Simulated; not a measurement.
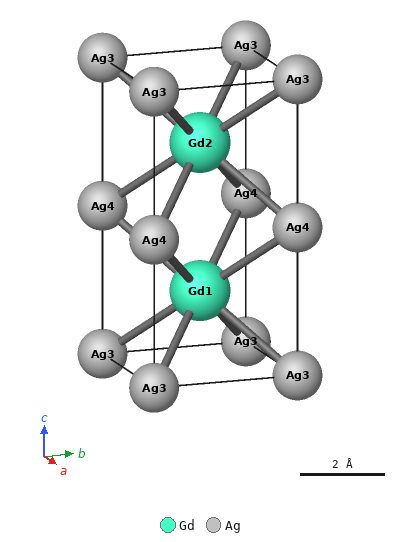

*The input geometry (ball-and-stick view of the cell of the calculation, seen slightly off an axis; atoms are numbered from 1 in the order of the input).*

**Single-point calculation of GdAg**

- system: GdAg (4 atoms in the cell)
- method: DFT, PBE, PAW with the program's default frozen-core files, scalar-relativistic, no spin polarisation

The structure derives from an entry of the Crystallography Open Database. It belongs to a series of runs on one base structure; here: no spin polarisation, PAW files. Figures and captions count atoms from 1; the log counts them from 0 in places.

## Input file
```yaml
crystal:
  lattice:
    - [3.653, 0.0, 0.0]
    - [0.0, 3.653, 0.0]
    - [0.0, 0.0, 7.306]
  atoms:
    - { symbol: Gd, position: [0.5, 0.5, 0.25] }
    - { symbol: Gd, position: [0.5, 0.5, 0.75] }
    - { symbol: Ag, position: [0.0, 0.0, 0.0] }
    - { symbol: Ag, position: [0.0, 0.0, 0.5] }
kpoints:
  mp_grid: { grid: [8, 8, 4] }
scf:
  occupations: { method: fermi_dirac, width: 0.1 }
hamiltonian:
  xc: pbe
  pseudopotentials: { kind: paw }
output:
  forces: true
  stress: true
  eigenvalues: true
```

Launch command:
```bash
dft run input.yaml --threads 2 --pin off --max-ram 6144MiB --backend cpu --events-out ev --progress --plain --runs-dir out
```

## Log
```
band count auto-derived: 49 (N_el = 74.0; filled up to band 37; 45 by the electrons, moments and atoms)
Engine: dft, aarch64-unknown-linux-gnu
Pseudopotentials: kind: paw
Pseudopotential: Gd, paw, valence charge 18, recommended cutoff 420 eV (normal), Gd.paw
Pseudopotential: Ag, paw, valence charge 19, recommended cutoff 420 eV (normal), Ag.paw
Functional definition: PBE
  parameter kappa = 0.804
  parameter beta = 0.06672455060314922
  exchange = pbe_x(kappa = kappa, mu = beta*pi^2/3)
  correlation = pbe_c(beta = beta)
Crystal: 4 atoms, lattice volume = 97.494 Å³
Basis set: ecut = 420 eV, 1921 PW (Γ), exchange–correlation on 50×50×100 points (8 copies of the dense FFT grid, shifted against one another)
Bands: 49, of which v1, the nominal top of the filled ones, is band 37 counted from 1 (36 counted from 0)
Symmetry: 32 space group operations
Space group: Pm-3m (ITA 221), of the structure as read, at distance tolerance 4.6e-5 Å
k-points: 45 of 256
Non-local potential: Gd, projectors of the file, l = 0: 3, l = 1: 2, l = 2: 2, l = 3: 3
Non-local potential: Ag, projectors of the file, l = 0: 3, l = 1: 2, l = 2: 2, l = 3: 1
PAW form: soft (Blöchl's): semilocal exchange-correlation on the pseudo side does not see the compensation charge
PAW one-centre angular grid: Gd, 590 points (default); XC on 64 Gauss nodes
PAW one-centre angular grid: Ag, 590 points (default); XC on 64 Gauss nodes
Initial density: superposition of atomic densities (neutral atoms: chi_scale 0, normalization atom), corrected by the library's trained network
Initial wavefunctions: pseudopotential atomic-orbital guess
Functional: x = pbe(κ = 0.804, μ = 0.2195149727645171), c = pbe(β = 0.06672455060314922)
SCF iter   1: F=—  HF=-33832.908578 eV  |F-HF|=—  |Δ(HF+E_count)|=         —  Δρ=5.32e-3  dr2=2.70e-2  ethr=1.77e-3  ⟨swp⟩=5.8  Hψ=7177  notcnv=0
preconditioner: auto → Kerker (q_TF=auto, 2.606 Å⁻¹)  [metal: Δε(μ)=0.001 eV  Ē_g=7.310 eV  σ=0.100 eV  W_gap=0.00  n_scr=38 (ndim 8)  ℏωp=27.6 eV  f_vac=0.000  D(μ)=60.43/eV (n_scr^D=1920)]
SCF iter   2: F=—  HF=-33832.909871 eV  |F-HF|=—  |Δ(HF+E_count)|=   1.29e-3  Δρ=2.33e-3  dr2=4.09e-3  ethr=3.64e-5  ⟨swp⟩=2.1  Hψ=3270  notcnv=0
SCF iter   3: F=—  HF=-33832.911467 eV  |F-HF|=—  |Δ(HF+E_count)|=   1.60e-3  Δρ=9.17e-4  dr2=1.78e-4  ethr=5.52e-6  ⟨swp⟩=1.3  Hψ=2247  notcnv=0
SCF iter   4: F=—  HF=-33832.913093 eV  |F-HF|=—  |Δ(HF+E_count)|=   1.63e-3  Δρ=4.91e-3  dr2=7.20e-3  ethr=2.40e-7  ⟨swp⟩=2.0  Hψ=4056  notcnv=0
SCF iter   5: F=—  HF=-33832.914470 eV  |F-HF|=—  |Δ(HF+E_count)|=   1.38e-3  Δρ=7.74e-3  dr2=1.74e-2  ethr=2.40e-7  ⟨swp⟩=2.0  Hψ=3772  notcnv=0  recentre
SCF iter   6: F=—  HF=-33832.912157 eV  |F-HF|=—  |Δ(HF+E_count)|=   2.31e-3  Δρ=1.16e-3  dr2=4.70e-4  ethr=2.40e-7  ⟨swp⟩=2.0  Hψ=3757  notcnv=0
SCF iter   7: F=—  HF=-33832.912106 eV  |F-HF|=—  |Δ(HF+E_count)|=   5.07e-5  Δρ=1.59e-4  dr2=2.39e-5  ethr=2.40e-7  ⟨swp⟩=1.0  Hψ=2205  notcnv=0
SCF iter   8: F=—  HF=-33832.912088 eV  |F-HF|=—  |Δ(HF+E_count)|=   1.79e-5  Δρ=4.89e-5  dr2=1.24e-6  ethr=3.23e-8  ⟨swp⟩=2.0  Hψ=2847  notcnv=0
SCF iter   9: F=—  HF=-33832.912089 eV  |F-HF|=—  |Δ(HF+E_count)|=   5.87e-7  Δρ=1.78e-5  dr2=2.28e-7  ethr=1.67e-9  ⟨swp⟩=2.0  Hψ=3757  notcnv=0
SCF iter  10: F=—  HF=-33832.912089 eV  |F-HF|=—  |Δ(HF+E_count)|=   5.76e-8  Δρ=2.05e-5  dr2=7.56e-8  ethr=1.35e-10  ⟨swp⟩=4.3  Hψ=7840  notcnv=0
SCF iter  11: F=-33832.912089 eV  HF=-33832.912089 eV  |F-HF|=4.70e-9  |Δ(HF+E_count)|=   8.24e-8  Δρ=3.35e-6  dr2=9.14e-9  ethr=1.02e-10  ⟨swp⟩=3.9  Hψ=6241  notcnv=0
SCF 1 converged in 11 iterations: F = -33832.912089 eV  dr2 = 9.14e-9
  greatest PAW one-centre occupation: 1.001 electrons in one spin orbital (limit 2), on the Ag atom at site 3 (counted from 0), in its partial waves of l = 0
```

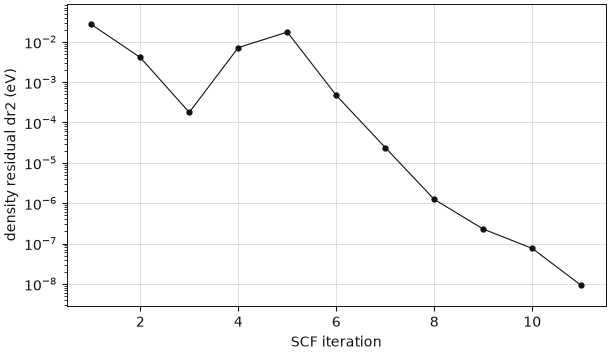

*Convergence of the self-consistent field: density residual dr2 against the SCF iteration.*

The residual falls unevenly and jumps up by a factor of two or more 2 times on the way down.

```
SCF converged after 11 iterations
Free energy (F): -33832.912089 eV
Harris-Foulkes:  -33832.912089 eV  (|F-HF|=4.70e-9)
Internal energy: -33831.181077 eV  (E = F + TS)
E sigma→0 (E₀):  -33832.046583 eV
Entropy (-TS):   -1.731012 eV (-432.753 meV/atom)
Fermi energy:    14.366804 eV
--- Per-component energies (eV) ---
  E_band       = -500.726621
  E_kinetic    = 1846.761256
  E_local      = -9074.323308  (includes V_loc(G=0)·N_el)
  E_nonlocal   = 786.189567
  E_hartree    = 3978.299271
  E_xc         = -827.447671
  E_vxc        = -964.530741  (∫ρ·V_xc dr)
  E_paw        = -20717.236935  (= ΣΔE_a)
  E_vpaw       = -1051.418715  (= ΣTr[D̂ρ^β])
  E_aug_tail   = 0.000607  (compensation charges beyond the density's cutoff)
  E_ewald      = -9823.423864
  E_smearing   = -1.731012  (= −TS)
  E_closure    = -0.000000  (closes the sum)
  Σ components = -33832.912089   (vs F -33832.912089, Δ=0.00e0)
--- Forces (eV/Å), atoms counted from 1 ---
  atom   1  Gd     0.00000000     0.00000000     0.00000000
  atom   2  Gd     0.00000000     0.00000000     0.00000000
  atom   3  Ag    -0.00000000    -0.00000000     0.00000000
  atom   4  Ag    -0.00000000    -0.00000000    -0.00000000
  max |Σ_I F_I| component: 5.72e-30 eV/Å
--- Stress (GPa, compression-positive) ---
        1.965455       0.000000       0.000000
        0.000000       1.965455       0.000000
        0.000000       0.000000       1.965415
  P = ⅓ Tr σ = 1.9654 GPa (19.654 kbar)
--- Band table (eV; the first three rows and the last of 45) ---
  k-point 0: bands = ["-78.0346", "-78.0345", "-41.4927", "-41.4885", "-41.4885", "-41.4885", "-41.4882", "-41.4882", "-27.8955", "-27.8722", "-6.2381", "-5.7938", "-5.7938", "-5.7938", "-5.7617", "-5.7617", "8.4538", "9.0303", "9.0303", "9.2601", "9.5867", "9.6665", "9.6665", "9.7588", "9.7588", "9.7588", "9.8139", "11.7800", "12.3310", "14.3124", "14.3124", "14.3124", "14.3204", "14.3204", "14.3204", "14.3214", "14.3354", "14.3631", "14.3798", "14.3798", "14.4026", "14.4460", "14.4460", "15.2788", "15.5803", "15.5803", "16.6717", "16.6717", "19.7437"]
  k-point 1: bands = ["-78.0346", "-78.0345", "-41.4920", "-41.4891", "-41.4885", "-41.4885", "-41.4883", "-41.4883", "-27.8921", "-27.8756", "-6.1760", "-5.8620", "-5.7891", "-5.7891", "-5.7664", "-5.7664", "8.7090", "9.0624", "9.1238", "9.2248", "9.5014", "9.6789", "9.6789", "9.7442", "9.7442", "9.7668", "9.8058", "10.6106", "13.5855", "14.2855", "14.3217", "14.3247", "14.3247", "14.3308", "14.3308", "14.3321", "14.3686", "14.3713", "14.3713", "14.3862", "14.3965", "14.4181", "14.4181", "15.3274", "15.5402", "15.5705", "16.9504", "16.9504", "18.8923"]
  k-point 2: bands = ["-78.0346", "-78.0346", "-41.4906", "-41.4906", "-41.4884", "-41.4884", "-41.4884", "-41.4884", "-27.8839", "-27.8839", "-6.0220", "-6.0220", "-5.7778", "-5.7778", "-5.7778", "-5.7778", "9.1419", "9.1419", "9.2650", "9.2650", "9.5180", "9.5180", "9.7104", "9.7104", "9.7104", "9.7104", "9.7862", "9.7862", "14.2106", "14.2106", "14.3259", "14.3259", "14.3499", "14.3499", "14.3499", "14.3499", "14.3662", "14.3662", "14.3662", "14.3662", "14.3823", "14.3823", "15.1038", "15.1038", "15.4379", "15.4379", "17.7296", "17.7296", "17.7296"]
  k-point 44: bands = ["-78.0344", "-78.0344", "-41.4921", "-41.4921", "-41.4921", "-41.4921", "-41.4899", "-41.4899", "-27.8402", "-27.8402", "-6.1397", "-6.1397", "-6.1397", "-6.1397", "-5.9223", "-5.9223", "9.2836", "9.2836", "9.4663", "9.4663", "9.4663", "9.4663", "9.6344", "9.6344", "10.1657", "10.1657", "12.5539", "12.5539", "13.9503", "13.9503", "13.9503", "13.9503", "14.2470", "14.2470", "14.3082", "14.3082", "14.3082", "14.3082", "14.3435", "14.3435", "14.4321", "14.4321", "14.6438", "14.6438", "14.6438", "14.6438", "17.5179", "17.5179", "19.3560"]
```

## Summary

| quantity | value |
| --- | --- |
| outcome | converged |
| space group (tolerance 0.01 Å) | Pm-3m (221) |
| electrons treated | 74 |
| free energy | −33832.9121 eV |
| Fermi energy | 14.367 eV |
| pressure | 1.97 GPa |
| largest force (length of the vector) | under 0.001 eV/Å |
| hardware | 2 threads of Arm Neoverse V1, 24 GiB of memory available, shared host |
| wall time | 7.5 s (CPU time 15 s) |
| peak memory | 0.47 GiB |

## Remarks

The f shell of Gd is treated without spin polarisation, U or localised f states, so volume, moduli and energies can differ much from those of the real material.
